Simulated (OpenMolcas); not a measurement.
**Multiconfigurational calculation for Pa⁴⁺**

System: Pa⁴⁺, among 8 point charges of −2 e at 2.4 Å, cube (Oh), whose field is part of the energies.
Method: state-averaged CASSCF, active space 1 electron in the shell 5f, basis ANO-RCC-VTZP, DKH2 scalar Hamiltonian, spin-orbit coupling by RASSI with atomic mean-field integrals (OpenMolcas).

Input:
```
&GATEWAY
Coord
1

Pa 0.0 0.0 0.0
Basis=ANO-RCC-VTZP
Group=XYZ
NoMove
AngMom=0.0 0.0 0.0
AMFI
XField
4 Angstrom 0
1.385641 1.385641 1.385641 -2.000000
1.385641 1.385641 -1.385641 -2.000000
1.385641 -1.385641 1.385641 -2.000000
1.385641 -1.385641 -1.385641 -2.000000
&SEWARD
&RASSCF
FileOrb=start.orb
Symmetry=2
Spin=2
nActEl=1 0 0
Inactive=21 22
Ras2=0 7
CIRoot=7 7 1
SDav=7
CIMx=300
Iter=120 100
PrWF=0.3
OrbListing=Nothing
MaxOrb=0
SupSym
0
1
28 10 11 12 13 14 15 16 23 24 25 26 27 28 29 39 40 41 42 43 44 45 46 47
48 49 50 51 52
>>> COPY $Project.JobIph JOB001
&RASSI
NrOfJobIphs=1 7
1 2 3 4 5 6 7
IphNames
JOB001
EJob
SpinOrbit
DIPRint=1.0
SOCoupling=1000.0
Subsets=2
Property=9
'ANGMOM' 1 'ANGMOM' 2 'ANGMOM' 3 'MLTPL  1' 1 'MLTPL  1' 2 'MLTPL  1' 3
'AMFI' 1 'AMFI' 2 'AMFI' 3
SOProperty=3
'ANGMOM' 1 'ANGMOM' 2 'ANGMOM' 3
```

The file start.orb holds starting orbitals from an earlier step. A driver script formed the levels outside the program, from RASSI's spin-orbit matrix and the active-space energies, averaged over the components of each term or state.

Launched with:
```bash
OMP_NUM_THREADS=1 MOLCAS_MEM=2252 MOLCAS_PROJECT=a pymolcas a.inp > a.log  # once for each step of the input, in one work folder
```

Log (extracts):
```
--- SEWARD ---
Basis set label: PA.ANO-RCC...9S8P6D4F2G1H.

      Electronic valence basis set:
      ------------------
      Associated Effective Charge  91.000000 au
      Associated Actual Charge     91.000000 au
      Nuclear Model: Point charge

      Shell  nPrim  nBasis  Cartesian Spherical Contaminant
         s      27       9        X
         p      24       8        X
         d      18       6                 X
         f      14       4                 X
         g       6       2                 X
         h       3       1                 X
                  Relativistic Douglas-Kroll-Hess integrals:
                    - DKH order of Hamiltonian: 2
                    - DKH order of Properties : 0
                  Atomic mean-field integrals
--- RASSCF ---
Wave function specifications:
      -----------------------------

      Number of closed shell electrons          86
      Number of electrons in active shells       1
      Max number of holes in RAS1 space          0
      Max nr of electrons in RAS3 space          0
      Number of inactive orbitals               43
      Number of active orbitals                  7
      Number of secondary orbitals              70
      Spin quantum number                      0.5
      State symmetry                             2
Orbital specifications:
      -----------------------

      Symmetry species                           1   2
                                                ag  au
      Frozen orbitals                            0   0
      Inactive orbitals                         21  22
      Active orbitals                            0   7
      RAS1 orbitals                              0   0
      RAS2 orbitals                              0   7
      RAS3 orbitals                              0   0
      Secondary orbitals                        36  34
      Deleted orbitals                           0   0
      Number of basis functions                 57  63
      Number of CSFs                             7
      Number of root(s) required                 7
      Iter CI   SX   CI       RASSCF       Energy    max ROT     max BLB   max BLB  Level Ln srch  Step   QN
          iter iter root      energy       change     param      element    value   shift minimum  type update
 Nr of preliminary CI iterations:   1
      Total energies have been shifted. Add               -27000.00 au
        1   1   12    0  -189.44996978    0.00E+00   2.04E-01*  20  33 2 -2.03E-01*  0.00   0.00    SX    NO
        2   1   13    0  -189.53074466   -8.08E-02*  1.19E-01*  20  34 1  7.38E-02*  0.00   0.00    SX    NO
        3   1   12    0  -189.53663434   -5.89E-03*  1.03E-01*  16  30 1 -3.05E-02*  0.00   0.00    SX    NO
        4   1   12    0  -189.53909203   -2.46E-03*  8.28E-02   21  24 1 -1.89E-02*  0.00   0.00    SX    NO
        5   1   10    0  -189.53964593   -5.54E-04*  3.16E-02   21  24 1  1.15E-02*  0.00   0.55    LS   YES
        6   1   10    0  -189.54083887   -1.19E-03*  9.81E-03   28  44 2  8.37E-04*  0.00   1.18    QN   YES
        7   1    9    0  -189.54087954   -4.07E-05*  1.34E-03   17  31 1 -7.85E-04*  0.00   0.85    QN   YES
        8   1    8    0  -189.54088177   -2.23E-06*  3.68E-04   21  24 1 -1.56E-04*  0.00   0.88    QN   YES
        9   1    6    0  -189.54088184   -7.09E-08*  1.33E-04   26  42 2  1.10E-05   0.00   0.85    QN   YES
       10   1    6    0  -189.54088185   -4.68E-09   2.72E-05   19  33 1 -1.34E-05   0.00   0.75    QN   YES
      Convergence after 10 iterations
       11   1    6    0  -189.54088185   -8.19E-10   2.72E-05   21  24 1 -1.38E-06   0.00   0.75    QN   YES
      Natural orbitals and occupation numbers for root  1
      sym 2:   1.000000   0.000000   0.000000   0.000000   0.000000  -0.000000  -0.000000
      Natural orbitals and occupation numbers for root  2
      sym 2:   0.000000   0.000000   0.000000   1.000000   0.000000  -0.000000  -0.000000
      Natural orbitals and occupation numbers for root  3
      sym 2:  -0.000000   0.000000   0.000000  -0.000000   1.000000   0.000000   0.000000
::    RASSCF root number  1 Total energy: -27189.54463377
::    RASSCF root number  2 Total energy: -27189.54463377
::    RASSCF root number  3 Total energy: -27189.54463377
::    RASSCF root number  4 Total energy: -27189.54130909
::    RASSCF root number  5 Total energy: -27189.54130909
::    RASSCF root number  6 Total energy: -27189.54130909
::    RASSCF root number  7 Total energy: -27189.52834433
--- RASSI ---
SPIN-FREE ENERGIES:
  (Shifted by EMIN (a.u.) =     -27189.5446337704)

 SF State       Relative EMIN(au)   Rel lowest level(eV)    D:o, cm**(-1)      L_eff

     1             0.0000000000        0.0000000000              0.0000         3.0
     2             0.0000000000        0.0000000000              0.0000         3.0
     3             0.0000000000        0.0000000000              0.0000         3.0
     4             0.0033246767        0.0904690621            729.6822         3.0
     5             0.0033246767        0.0904690621            729.6822         3.0
     6             0.0033246767        0.0904690621            729.6822         3.0
     7             0.0162894358        0.4432581295           3575.1179         3.0
     Dipole printing threshold changed to   1.00000000E+00
Eigenvalues of complex Hamiltonian:
   -----------------------------------
  (Shifted by EMIN (a.u.) =     -27189.5446337704)

 SO State       Relative EMIN(au)   Rel lowest level(eV)    D:o, cm**(-1)     J-value

     1            -0.0154190911        0.0000000000              0.0000         1.5
     2            -0.0154190911        0.0000000000              0.0000         1.5
     3            -0.0154190910        0.0000000038              0.0000         2.3
     4            -0.0154190910        0.0000000038              0.0000         2.3
     5            -0.0091501283        0.1705871699           1375.8783         2.0
     6            -0.0091501283        0.1705871699           1375.8783         2.0
     7             0.0123688041        0.7561471509           6098.7381         2.8
     8             0.0123688041        0.7561471509           6098.7381         2.8
     9             0.0146315564        0.8177197766           6595.3548         2.5
    10             0.0146315564        0.8177197766           6595.3548         2.5
    11             0.0146315566        0.8177197836           6595.3548         3.0
    12             0.0146315566        0.8177197836           6595.3548         3.0
    13             0.0246198592        1.0895153438           8787.5339         2.8
    14             0.0246198592        1.0895153438           8787.5339         2.8
Weights of the five most important spin-orbit-free states for each spin-orbit state.

 SO State  Total energy (au)           Spin-free states, spin, and weights
 -------------------------------------------------------------------------------------------------------
    1        -0.015419       1 0.5  0.4513    3 0.5  0.1789    4 0.5  0.1181    5 0.5  0.0961    6 0.5  0.0932
    2        -0.015419       1 0.5  0.4513    3 0.5  0.1789    4 0.5  0.1181    5 0.5  0.0961    6 0.5  0.0932
    3        -0.015419       2 0.5  0.3993    3 0.5  0.2829    6 0.5  0.1117    5 0.5  0.1088    4 0.5  0.0868
    4        -0.015419       2 0.5  0.3993    3 0.5  0.2829    6 0.5  0.1117    5 0.5  0.1088    4 0.5  0.0868
    5        -0.009150       4 0.5  0.2511    5 0.5  0.2511    6 0.5  0.2511    7 0.5  0.2467    3 0.5  0.0000
    6        -0.009150       4 0.5  0.2511    5 0.5  0.2511    6 0.5  0.2511    7 0.5  0.2467    3 0.5  0.0000
    7         0.012369       2 0.5  0.3333    1 0.5  0.3333    3 0.5  0.3333    4 0.5  0.0000    5 0.5  0.0000
    8         0.012369       2 0.5  0.3333    1 0.5  0.3333    3 0.5  0.3333    4 0.5  0.0000    6 0.5  0.0000
    9         0.014632       4 0.5  0.2717    5 0.5  0.2107    6 0.5  0.2103    2 0.5  0.1974    3 0.5  0.0877
   10         0.014632       4 0.5  0.2716    5 0.5  0.2107    6 0.5  0.2103    2 0.5  0.1974    3 0.5  0.0877
   11         0.014632       6 0.5  0.2515    5 0.5  0.2511    4 0.5  0.1901    1 0.5  0.1827    3 0.5  0.1171
   12         0.014632       6 0.5  0.2515    5 0.5  0.2511    4 0.5  0.1901    1 0.5  0.1827    3 0.5  0.1171
```

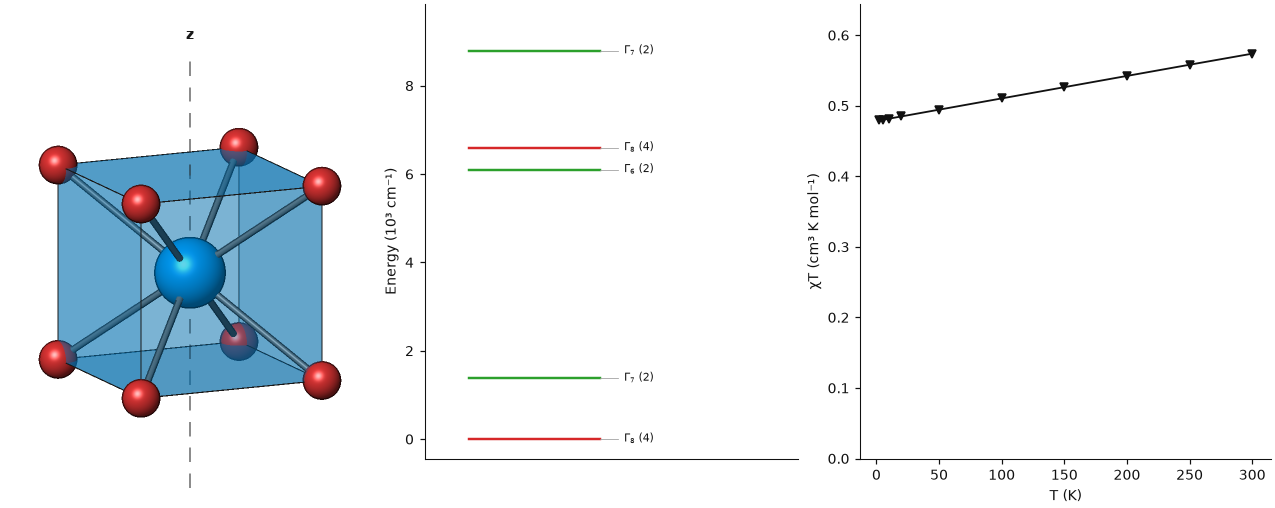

Pa⁴⁺ (5f) among 8 point charges of −2 e at 2.4 Å, arranged as: cube (Oh), with its levels and susceptibility. Labels give the representation in O, Td, D4 or D3 as the site allows (double group for half-integer spin) where it could be assigned and, in brackets, the degeneracy; spin-free states, where drawn, share the zero of the spin-orbit levels. Powder susceptibility by Van Vleck's formula. The ground level is Γ₈, 4-fold degenerate, 100 % from states of spin multiplicity 2, effective J = 2.50, with |mJ| = 1/2 the largest share (50 %). The next level lies at 1,380 cm⁻¹ (Γ₇). The lowest J multiplet spreads over 1,380 cm⁻¹. χT is 0.479 cm³ K mol⁻¹ at 2 K and 0.574 at 300 K, an effective moment of 2.14 μB.

Key numbers:

- outcome: converged
- energy of the lowest spin-free term: −27189.54463 hartree
- energy of the lowest spin-orbit level: −27189.56005 hartree
- largest spread among components of a term: 0.0 cm⁻¹
- hardware: 1 thread of AMD EPYC (Zen 5), 128 GiB of memory available, shared host
- wall time: 3.1 s

Remarks:

Limits: point charges have no covalency.
